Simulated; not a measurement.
# The substitutional impurity Bi_Si in SiC (F-43m) at charge −1

One charge state (−1) of a substitutional impurity in SiC (F-43m), run in a cell of 54 host atoms with 1 Si taken out and 1 Bi put in.

Method: plane-wave PAW DFT, r2SCAN; relaxation and single points of a defect supercell at fixed charge in a uniform background.

**1. The starting structure**

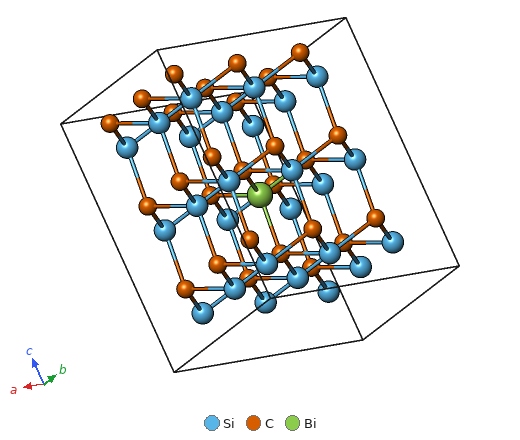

Start, viewed slightly off an axis; silicon blue, carbon orange, bismuth green.

The cell holds 54 atoms: 26 Si, 27 C and 1 Bi. Cell: a = 9.242 Å, b = 9.242 Å, c = 9.242 Å, α = 60.0°, β = 60.0°, γ = 60.0°. It derives from SiC (space group F-43m). Nearest the centre at fractional (0.333, 0.667, 0.667): Bi35 at 0.00 Å, C30 at 1.89 Å, C34 at 1.89 Å, C36 at 1.89 Å, C18 at 1.89 Å, Si25 at 3.08 Å, Si23 at 3.08 Å, Si13 at 3.08 Å. The cell carries charge −1.

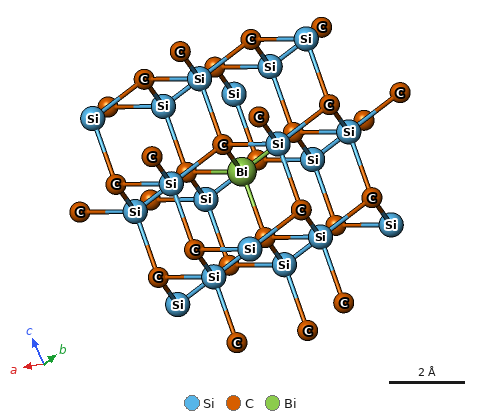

The atoms within 5 Å of the centre.

Screening for the image-charge correction: ε∞ = 7.06, ε0 = 10.43, computed on the host (DFPT, PBEsol, on the r2SCAN cell), and a cell off the functional's own equilibrium shifts the ionic part.

The cell's shortest repeat is 9.2 Å.

**2. Relaxation, r2SCAN**

Random displacements of about 0.05 Å break the site symmetry at the start, so that the relaxation can reach a distorted minimum if there is one. Forces are taken on a 2×2×2 shifted mesh. The cell holds 1 electron more than the neutral one, with a uniform background that keeps it neutral on the whole.

The input, qm1.relax/input.yaml:

```yaml
crystal:
  lattice:
    - [0.0, 6.53488873, 6.53488873]
    - [6.53488873, 0.0, 6.53488873]
    - [6.53488873, 6.53488873, 0.0]
  atoms:
    - { symbol: Si, position: [0.0, 0.0, 0.0] }
    - { symbol: C, position: [0.08333333, 0.08333333, 0.08333333] }
    - { symbol: Si, position: [0.0, 0.0, 0.33333333] }
    - { symbol: C, position: [0.08333333, 0.08333333, 0.41666667] }
    - { symbol: Si, position: [0.0, 0.0, 0.66666667] }
    - { symbol: C, position: [0.08333333, 0.08333333, 0.75] }
    - { symbol: Si, position: [0.0, 0.33333333, 0.0] }
    - { symbol: C, position: [0.08333333, 0.41666667, 0.08333333] }
    - { symbol: Si, position: [0.0, 0.33333333, 0.33333333] }
    - { symbol: C, position: [0.08333333, 0.41666667, 0.41666667] }
    - { symbol: Si, position: [0.0, 0.33333333, 0.66666667] }
    - { symbol: C, position: [0.08333333, 0.41666667, 0.75] }
    - { symbol: Si, position: [0.0, 0.66666667, 0.0] }
    - { symbol: C, position: [0.08333333, 0.75, 0.08333333] }
    - { symbol: Si, position: [0.0, 0.66666667, 0.33333333] }
    - { symbol: C, position: [0.08333333, 0.75, 0.41666667] }
    - { symbol: Si, position: [0.0, 0.66666667, 0.66666667] }
    - { symbol: C, position: [0.08333333, 0.75, 0.75] }
    - { symbol: Si, position: [0.33333333, 0.0, 0.0] }
    - { symbol: C, position: [0.41666667, 0.08333333, 0.08333333] }
    - { symbol: Si, position: [0.33333333, 0.0, 0.33333333] }
    - { symbol: C, position: [0.41666667, 0.08333333, 0.41666667] }
    - { symbol: Si, position: [0.33333333, 0.0, 0.66666667] }
    - { symbol: C, position: [0.41666667, 0.08333333, 0.75] }
    - { symbol: Si, position: [0.33333333, 0.33333333, 0.0] }
    - { symbol: C, position: [0.41666667, 0.41666667, 0.08333333] }
    - { symbol: Si, position: [0.33333333, 0.33333333, 0.33333333] }
    - { symbol: C, position: [0.41666667, 0.41666667, 0.41666667] }
    - { symbol: Si, position: [0.33333333, 0.33333333, 0.66666667] }
    - { symbol: C, position: [0.41666667, 0.41666667, 0.75] }
    - { symbol: Si, position: [0.33333333, 0.66666667, 0.0] }
    - { symbol: C, position: [0.41666667, 0.75, 0.08333333] }
    - { symbol: Si, position: [0.33333333, 0.66666667, 0.33333333] }
    - { symbol: C, position: [0.41666667, 0.75, 0.41666667] }
    - { symbol: Bi, position: [0.33333333, 0.66666667, 0.66666667] }
    - { symbol: C, position: [0.41666667, 0.75, 0.75] }
    - { symbol: Si, position: [0.66666667, 0.0, 0.0] }
    - { symbol: C, position: [0.75, 0.08333333, 0.08333333] }
    - { symbol: Si, position: [0.66666667, 0.0, 0.33333333] }
    - { symbol: C, position: [0.75, 0.08333333, 0.41666667] }
    - { symbol: Si, position: [0.66666667, 0.0, 0.66666667] }
    - { symbol: C, position: [0.75, 0.08333333, 0.75] }
    - { symbol: Si, position: [0.66666667, 0.33333333, 0.0] }
    - { symbol: C, position: [0.75, 0.41666667, 0.08333333] }
    - { symbol: Si, position: [0.66666667, 0.33333333, 0.33333333] }
    - { symbol: C, position: [0.75, 0.41666667, 0.41666667] }
    - { symbol: Si, position: [0.66666667, 0.33333333, 0.66666667] }
    - { symbol: C, position: [0.75, 0.41666667, 0.75] }
    - { symbol: Si, position: [0.66666667, 0.66666667, 0.0] }
    - { symbol: C, position: [0.75, 0.75, 0.08333333] }
    - { symbol: Si, position: [0.66666667, 0.66666667, 0.33333333] }
    - { symbol: C, position: [0.75, 0.75, 0.41666667] }
    - { symbol: Si, position: [0.66666667, 0.66666667, 0.66666667] }
    - { symbol: C, position: [0.75, 0.75, 0.75] }
  host:
    repeats: [3, 3, 3]
    atoms:
      - { symbol: Si, position: [0.0, 0.0, 0.0] }
      - { symbol: C, position: [0.25, 0.25, 0.25] }
total_charge: -1
basis:
  ecutwfc: 500
  xc_grid: 2
hamiltonian:
  xc: r2scan
  pseudopotentials: { kind: paw, paw: { folder: soft_1 } }
kpoints:
  mp_grid: { grid: [2, 2, 2], shift: [0.5, 0.5, 0.5] }
scf:
  occupations: { method: fixed }
  max_iter: 100
output:
  forces: true
  charged_corrections:
    epsilon: 7.06
    static_epsilon: 10.43
    defect_position: [0.333333, 0.666667, 0.666667]
relax:
  f_tol: 0.02
  max_steps: 80
  random_displacement: { amplitude: 0.05, seed: 7297 }
checkpoint:
  write: "../qm1.relax.run"
  compress: false
  write_wavefunctions: true
  write_every: 100000
```

Command:

```sh
dft run input.yaml --threads 4 --pin off --max-ram 7536MiB --backend cpu --events-out ev --progress --plain --runs-dir out
```

Numbers of over 12 decimals in the logs are rounded to 6 here.

The log of the run:

```text
[... repeated set-up lines and file paths are left out, and long positions are rounded to six places ...]
Engine: dft, aarch64-unknown-linux-gnu
Pseudopotentials: kind: paw
Pseudopotential: Si, paw, valence charge 4, recommended cutoff 500 eV (meta_gga), soft_1/Si.paw
Pseudopotential: C, paw, valence charge 4, recommended cutoff 500 eV (meta_gga), soft_1/C.paw
Pseudopotential: Bi, paw, valence charge 15, recommended cutoff 500 eV (meta_gga), soft_1/Bi.paw
Functional definition: r2SCAN
  parameter k0 = 0.174
  parameter k1 = 0.065
  parameter a1 = 4.9479
  exchange = r2scan_x(k0 = k0, k1 = k1, a1 = a1)
  correlation = r2scan_c
Crystal: 54 atoms, lattice volume = 558.142 Å³
Basis set: ecut = 500 eV, 14163 PW (Γ), exchange–correlation on 144×144×144 points (8 copies of the dense FFT grid, shifted against one another)
Bands: 168, of which v1, the nominal top of the filled ones, is band 114 counted from 1 (113 counted from 0)
Symmetry: 1 space group operations
k-points: 4 of 8 (time reversal used)
Non-local potential: Si, projectors of the file, l = 0: 2, l = 1: 2, l = 2: 1
Non-local potential: C, projectors of the file, l = 0: 2, l = 1: 2, l = 2: 1
Non-local potential: Bi, projectors of the file, l = 0: 2, l = 1: 2, l = 2: 2, l = 3: 1
PAW form: soft (Blöchl's): semilocal exchange-correlation on the pseudo side does not see the compensation charge
PAW frozen core: Si, regenerated for the run's functional (the file was generated under x = pbe(κ = 0.804, μ = 0.219515), c = pbe(β = 0.066725))
PAW frozen core: C, regenerated for the run's functional (the file was generated under x = pbe(κ = 0.804, μ = 0.219515), c = pbe(β = 0.066725))
PAW frozen core: Bi, regenerated for the run's functional (the file was generated under x = pbe(κ = 0.804, μ = 0.219515), c = pbe(β = 0.066725))
PAW one-centre angular grid: Si, 302 points (default); XC on 160 Gauss nodes
PAW one-centre angular grid: C, 302 points (default); XC on 219 of its mesh's 2255 points in the sphere
PAW one-centre angular grid: Bi, 590 points (default); XC on 160 Gauss nodes
Initial density: superposition of atomic densities (chi_scale 0.1, normalization cell, long waves kept (reshape's long-wave potential 0.03 eV rms))
Initial wavefunctions: pseudopotential atomic-orbital guess
Functional: x = r2scan, c = r2scan; τ floored in thin density (d = 2e-4 eV/Å³)
SCF iter   1: F=—  HF=-35844.645069 eV  |F-HF|=—  |Δ(HF+E_count)|=         —  Δρ=1.31e-1  dr2=1.18e2  dr2_τ=1.41e1  ethr=3.10e-3  ⟨swp⟩=5.0  Hψ=2330  notcnv=0  defer=206
preconditioner: auto → Resta (q_TF=auto, 2.350 Å⁻¹)  ε∞=3.9  [insulator: Δε(μ)=0.092 eV  Ē_g=13.652 eV  n_scr=112 (ndim 8)  ℏωp=23.2 eV  f_vac=0.000  ε∞_Penn≈3.9]
SCF iter   2: F=—  HF=-35815.382771 eV  |F-HF|=—  |Δ(HF+E_count)|=    2.93e1  Δρ=4.89e-2  dr2=1.27e1  dr2_τ=1.30e0  ethr=3.10e-3  ⟨swp⟩=3.0  Hψ=1467  notcnv=0  defer=200
SCF iter   3: F=—  HF=-35815.769147 eV  |F-HF|=—  |Δ(HF+E_count)|=   3.86e-1  Δρ=1.82e-2  dr2=1.19e0  dr2_τ=4.07e-2  ethr=3.10e-3  ⟨swp⟩=2.0  Hψ=1055  notcnv=0  defer=208
SCF iter   4: F=—  HF=-35816.006725 eV  |F-HF|=—  |Δ(HF+E_count)|=   2.38e-1  Δρ=1.67e-3  dr2=1.02e-2  dr2_τ=1.39e-3  ethr=5.24e-4  ⟨swp⟩=3.0  Hψ=943  notcnv=0  defer=208
SCF iter   5: F=—  HF=-35816.008194 eV  |F-HF|=—  |Δ(HF+E_count)|=   1.47e-3  Δρ=4.38e-4  dr2=1.35e-3  dr2_τ=1.36e-4  ethr=4.48e-6  ⟨swp⟩=4.0  Hψ=1387  notcnv=0  defer=208
SCF iter   6: F=—  HF=-35816.008001 eV  |F-HF|=—  |Δ(HF+E_count)|=   1.93e-4  Δρ=1.19e-4  dr2=8.68e-5  dr2_τ=9.97e-6  ethr=5.92e-7  ⟨swp⟩=2.0  Hψ=1005  notcnv=0  defer=208
SCF iter   7: F=-35816.008010 eV  HF=-35816.008009 eV  |F-HF|=9.86e-7  |Δ(HF+E_count)|=   7.74e-6  Δρ=3.05e-5  dr2=3.85e-6  dr2_τ=2.98e-7  ethr=4.39e-9  ⟨swp⟩=5.2  Hψ=2375  notcnv=0
SCF 1 converged in 7 iterations: F = -35816.008010 eV  dr2 = 3.85e-6
  greatest PAW one-centre occupation: 0.988 electrons in one spin orbital (limit 2), on the Bi atom at site 34 (counted from 0), in its partial waves of l = 2
relax step   1: F+E_penalty+E_count = -35816.00800999 eV  Δ(F+E_penalty+E_count) = +0.000e0 eV  max|allowed force component| = 6.656e0 eV/Å  Δτ_max = 0.0000 Å  (7 SCF iters, dr2 threshold 1.00e-5 eV, accepted)
[... the SCF cycles and remarks between the steps are left out from here to the last step ...]
relax step   2: F+E_penalty+E_count = -35820.53704037 eV  Δ(F+E_penalty+E_count) = -4.529e0 eV  max|allowed force component| = 1.403e0 eV/Å  Δτ_max = 0.1962 Å  (6 SCF iters, dr2 threshold 1.00e-4 eV, accepted)
relax step   3: F+E_penalty+E_count = -35821.26253499 eV  Δ(F+E_penalty+E_count) = -7.255e-1 eV  max|allowed force component| = 1.791e-1 eV/Å  Δτ_max = 0.0733 Å  (5 SCF iters, dr2 threshold 1.00e-4 eV, accepted)
relax step   4: F+E_penalty+E_count = -35821.26951455 eV  Δ(F+E_penalty+E_count) = -6.980e-3 eV  max|allowed force component| = 1.781e-1 eV/Å  Δτ_max = 0.0343 Å  (5 SCF iters, dr2 threshold 2.01e-6 eV, accepted)
relax step   5: F+E_penalty+E_count = -35821.27290307 eV  Δ(F+E_penalty+E_count) = -3.389e-3 eV  max|allowed force component| = 2.407e-2 eV/Å  Δτ_max = 0.0145 Å  (5 SCF iters, dr2 threshold 1.98e-6 eV, accepted)
SCF iter   1: F=—  HF=-35821.273257 eV  |F-HF|=—  |Δ(HF+E_count)|=         —  Δρ=1.11e-4  dr2=8.53e-5  dr2_τ=7.51e-5  ethr=2.15e-7  ⟨swp⟩=5.0  Hψ=1324  notcnv=0  defer=208
SCF iter   2: F=—  HF=-35821.273050 eV  |F-HF|=—  |Δ(HF+E_count)|=   2.07e-4  Δρ=5.55e-5  dr2=1.73e-5  dr2_τ=2.28e-7  ethr=3.74e-8  ⟨swp⟩=2.0  Hψ=1032  notcnv=0  defer=208
SCF iter   3: F=—  HF=-35821.273047 eV  |F-HF|=—  |Δ(HF+E_count)|=   3.54e-6  Δρ=1.31e-5  dr2=8.83e-7  dr2_τ=7.21e-8  ethr=7.60e-9  ⟨swp⟩=2.0  Hψ=835  notcnv=0  defer=208
SCF iter   4: F=-35821.273047 eV  HF=-35821.273047 eV  |F-HF|=2.18e-11  |Δ(HF+E_count)|=   1.12e-7  Δρ=3.70e-6  dr2=6.91e-8  dr2_τ=6.15e-9  ethr=4.39e-11  ⟨swp⟩=5.0  Hψ=2364  notcnv=0
SCF 6 converged in 4 iterations: F = -35821.273047 eV  dr2 = 6.91e-8
relax step   6: F+E_penalty+E_count = -35821.27304690 eV  Δ(F+E_penalty+E_count) = -1.438e-4 eV  max|allowed force component| = 4.420e-3 eV/Å  Δτ_max = 0.0011 Å  (4 SCF iters, accepted)
NSCF: frozen V_eff on 4 k-points
the band table was solved once a step of the walk had ended and its energy, with any forces and stress, was formed, with the checks that follow a solve (3864 applications of the Hamiltonian). They found nothing against the state; [...]
iter 1 solved again at ethr=3.03e-11 eV; its pass at ethr=3.10e-3 eV (dr2=6.91e-8 eV) is discarded
SCF iter   1: F=—  HF=-35821.273047 eV  |F-HF|=—  |Δ(HF+E_count)|=         —  Δρ=3.70e-6  dr2=6.91e-8  dr2_τ=6.15e-9  ethr=3.03e-11  ⟨swp⟩=1.0  Hψ=1880  notcnv=0
SCF iter   2: F=-35821.273047 eV  HF=-35821.273047 eV  |F-HF|=6.29e-9  |Δ(HF+E_count)|=   8.86e-9  Δρ=2.10e-6  dr2=1.98e-8  dr2_τ=6.11e-10  ethr=3.03e-11  ⟨swp⟩=4.0  Hψ=1738  notcnv=0
SCF 7 converged in 2 iterations: F = -35821.273047 eV  dr2 = 1.98e-8
NSCF: frozen V_eff on 4 k-points
the band table was solved once a step of the walk had ended and its energy, with any forces and stress, was formed, with the checks that follow a solve (2506 applications of the Hamiltonian). They found nothing against the state; [...]
SCF converged after 2 iterations
Free energy (F): -35821.273047 eV
Harris-Foulkes:  -35821.273047 eV  (|F-HF|=6.29e-9)
Internal energy: -35821.273047 eV  (E = F + TS)
E sigma→0 (E₀):  -35821.273047 eV
Fermi energy:    12.469856 eV
--- Per-component energies (eV) ---
  E_band       = 657.710723
  E_kinetic    = 3862.747610
  E_local      = -4059.704788  (includes V_loc(G=0)·N_el)
  E_nonlocal   = 1585.747923
  E_hartree    = 1484.853742
  E_xc         = -2841.401581
  E_vxc        = -3292.338406  (∫ρ·V_xc dr)
  E_paw        = -26915.250859  (= ΣΔE_a)
  E_vpaw       = -564.674395  (= ΣTr[D̂ρ^β])
  E_aug_tail   = 0.000508  (compensation charges beyond the density's cutoff)
  E_vtau       = 156.224549  (kinetic-family band-sum trace: ∫τ·v_τ [+ j·A + Jᵃ·Aᵃ] dr)
  E_ewald      = -8936.484808
  E_core_change = -1.780794  (= ΣΔE_core)
  E_smearing   = -0.000000  (= −TS)
  E_closure    = -0.000000  (closes the sum)
  E_deformation_potential = -18.549750  (in the stress; not in F)
  Σ components = -35821.273047   (vs F -35821.273047, Δ=0.00e0)
--- Forces (eV/Å), atoms counted from 1 ---
  atom   1  Si     0.00080213     0.00228764     0.00087561
  atom   2  C     -0.00155965    -0.00169032    -0.00200360
  [... 2 atoms left out ...]
  atom   5  Si     0.00109605    -0.00339234     0.00355341
  [... 7 atoms left out ...]
  atom  13  Si     0.00069252     0.00204674    -0.00202216
  [... 4 atoms left out ...]
  atom  18  C     -0.00058044     0.00147874     0.00121916
  [... 4 atoms left out ...]
  atom  23  Si     0.00185232    -0.00152383     0.00175983
  [... 6 atoms left out ...]
  atom  30  C      0.00018651     0.00231363     0.00006910
  atom  31  Si     0.00211759     0.00222339    -0.00046704
  [... 2 atoms left out ...]
  atom  34  C      0.00050691     0.00050027     0.00264661
  atom  35  Bi    -0.00221831    -0.00137633     0.00163504
  atom  36  C     -0.00011436    -0.00119261     0.00014375
  [... 16 atoms left out ...]
  atom  53  Si    -0.00449650     0.00155783     0.00107206
  [... 1 atom left out ...]
  max |Σ_I F_I| component: 3.81e-3 eV/Å
--- Charged-cell corrections in eV (Makov–Payne, q = -1.000 e, ε = 10.430) ---
  F (periodic)     = -35821.273047  (uncorrected; the corrections below are reported, never added to it)
  E_corr1          = +0.242156  (monopole, q²α_M/2εL)
  F Makov-Payne    = -35821.030891  (F + E_corr1; no measured alignment; for a localised charge, not one spread in a band: unchecked)
  no potential alignment in this run, which stands beside a crystal: run the host's input off dft write-host-input, and read the two finished runs by dft place-levels (neither reads a slab, a wire or a sheet, whose cell leaves a vacuum)
--- Band table (eV) ---
  k-point 0: bands = ["-13.6621", "-13.6621", "-13.6533", "-13.4641", [... 160 left out ...] "18.3637", "18.7221", "18.8353", "18.8354"]
  k-point 1: bands = ["-13.6621", "-13.6621", "-13.6532", "-13.4641", [... 160 left out ...] "18.4393", "18.4621", "18.6658", "18.7192"]
  [... further k-points left out ...]
--- Relaxed structure (6 steps of the walk, 6 accepted, 0 SCFs on fresh bases) ---
  F+E_penalty+E_count = -35821.27304690 eV   max|allowed force component| = 4.420e-3 eV/Å
  atoms:
    - { symbol: Si, position: [-0.001164, 0.000162, 0.000647] }
    - { symbol: C, position: [0.082859, 0.083103, 0.083596] }
    [... 2 atoms left out ...]
    - { symbol: Si, position: [-0.006459, 0.006334, 0.666950] }
    [... 7 atoms left out ...]
    - { symbol: Si, position: [-0.006464, 0.666446, 0.006843] }
    [... 4 atoms left out ...]
    - { symbol: C, position: [0.049609, 0.761385, 0.761888] }
    [... 4 atoms left out ...]
    - { symbol: Si, position: [0.331949, 0.005707, 0.666500] }
    [... 6 atoms left out ...]
    - { symbol: C, position: [0.427317, 0.383677, 0.761884] }
    - { symbol: Si, position: [0.331945, 0.665995, 0.006213] }
    [... 2 atoms left out ...]
    - { symbol: C, position: [0.427309, 0.761376, 0.384196] }
    - { symbol: Bi, position: [0.331240, 0.665301, 0.665833] }
    - { symbol: C, position: [0.425461, 0.759517, 0.760029] }
    [... 16 atoms left out ...]
    - { symbol: Si, position: [0.671646, 0.666012, 0.666510] }
    [... 1 atom left out ...]
```

It took 4.3 min on 4 threads of Arm Neoverse N1, shared host; peak memory 2.9 GiB; 17 min of CPU time.

The steps of the relaxation:

```
step  energy less that of the first step (eV)  largest force component (eV/Å)
   1                                   0.0000                          6.6564
   2                                  -4.5290                          1.4026
   3                                  -5.2545                          0.1791
   4                                  -5.2615                          0.1781
   5                                  -5.2649                          0.0241
   6                                  -5.2650                          0.0044
```

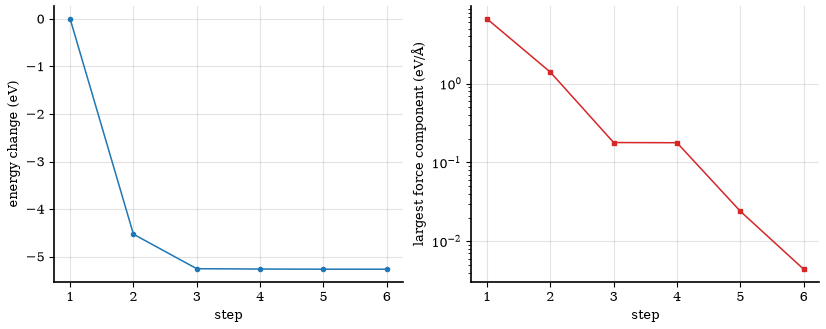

Energy and largest force along the relaxation.

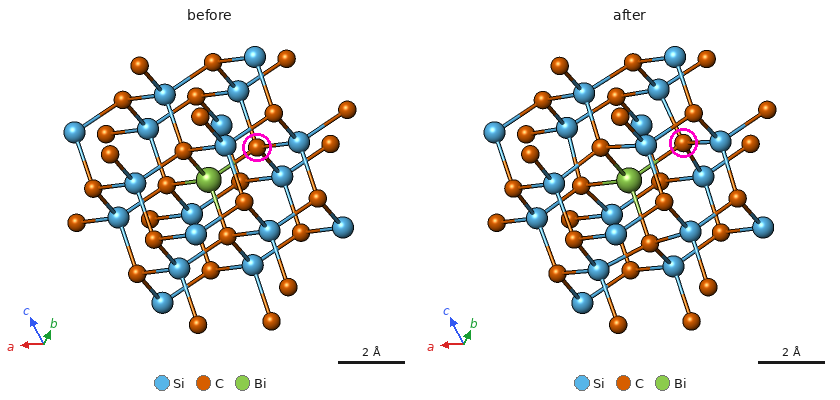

Before and after: the atoms that start within 5 Å of the centre. C18, which moves most, is ringed if it is among them.

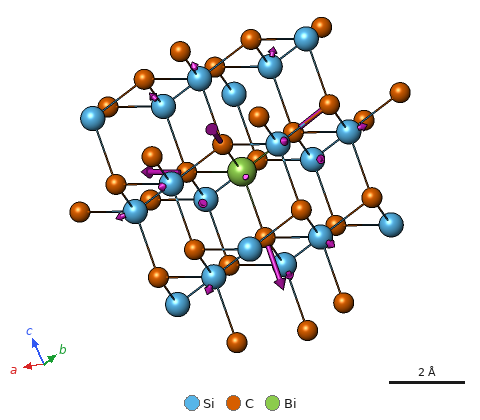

Displacements in the relaxation from the typed sites near the centre, exaggerated, the mean shift taken out; the longest in the cell stands for 0.25 Å.

The atoms that moved most (Å, from the sites as typed, ahead of the random displacement, the mean shift of all atoms taken out):

```
atom      dx      dy      dz  length
 C18   0.151  -0.139  -0.139   0.248
 C30  -0.139   0.151  -0.139   0.248
 C34  -0.139  -0.139   0.150   0.248
 C36   0.126   0.126   0.126   0.219
Si25   0.006   0.042  -0.037   0.056
Si21   0.006  -0.037   0.042   0.056
Si47  -0.037   0.042   0.006   0.056
Si13   0.042   0.006  -0.037   0.056
```

The largest force component ends at 0.0044 eV/Å, within the tolerance of 0.02 eV/Å. The energy fell by 5.27 eV, counted from the randomly displaced start.

Neighbours of Bi35 at the end:

```
atom  distance (Å)
 C30         2.125
 C18         2.125
 C34         2.125
 C36         2.133
Si17         3.109
Si29         3.109
Si33         3.109
Si13         3.136
 Si5         3.137
Si25         3.137
Si47         3.137
Si51         3.137
Si21         3.137
Si31         3.152
Si23         3.152
Si53         3.152
```

[end of part 1 of 2]

[Logs are printed without paths, hosts, clocks, repeated set-up lines and the standing remarks that a program may print on its own settings, such as how far it seeks lower states.]

[Hosts, paths, dates, database ids (printed as entryN), source tags and the programs' standing remarks are cut or masked in the printed files.]

[A defect's name tells the site on which it was built; relaxed atoms can leave that site.]

[For some hosts the program warned that the k-mesh of the response run may be too coarse for force constants and the static dielectric constant; such warnings are not shown here.]
